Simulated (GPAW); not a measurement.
# Y(001): what the surface adds to the bands

A slab of Y (space group P6₃/mmc) with (001) faces, 6 atomic planes thick (a = 3.647 Å in the plane). Left: states weighed by their share in the top layers of the slab and the vacuum above. Right: by their share in a slice in the middle. Calculated in GPAW with the PBEsol functional (a plane-wave cutoff of 420 eV and 12 × 12 × 1 k-points). Zero is the Fermi level.

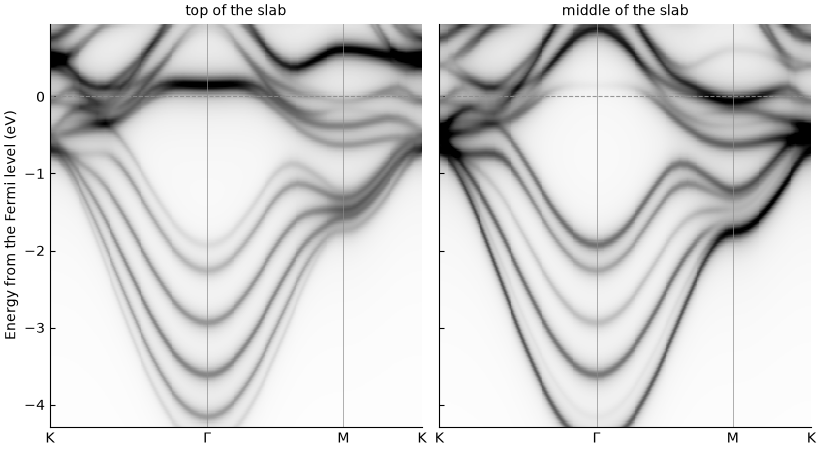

Some levels have almost nothing in the middle of the slab. At the labelled points these stand out:

| point | energy (eV) | weight in the two outer regions (%) | weight in the middle region (%) |
| --- | --- | --- | --- |
| K | 0.53 | 96 | 0 |
| Γ | 0.16 | 94 | 0 |
| Γ | 0.14 | 90 | 1 |
| M | 0.61 | 86 | 2 |
| M | −1.47 | 65 | 4 |

That is how surface states and resonances show up in a slab. For comparison, half of all levels shown have more than 39 % of their weight in the outer regions and more than 13 % in the middle one. In a film of 6 planes other surface states can reach the middle too and so miss this list.

For this picture levels are drawn 140 meV wide (full width at half height), and joined by number between the computed points, so a crossing can look like a narrow gap; dark means much weight. Each panel has its own colour scale. Spin–orbit coupling is left out.

The run (GPAW, SCF and bands, PBEsol, Y, 6 atoms, k-mesh 12×12×1, cutoff 420 eV) took 4.5 min on 4 MPI ranks of Intel Xeon Platinum 8488C (Sapphire Rapids), shared host.
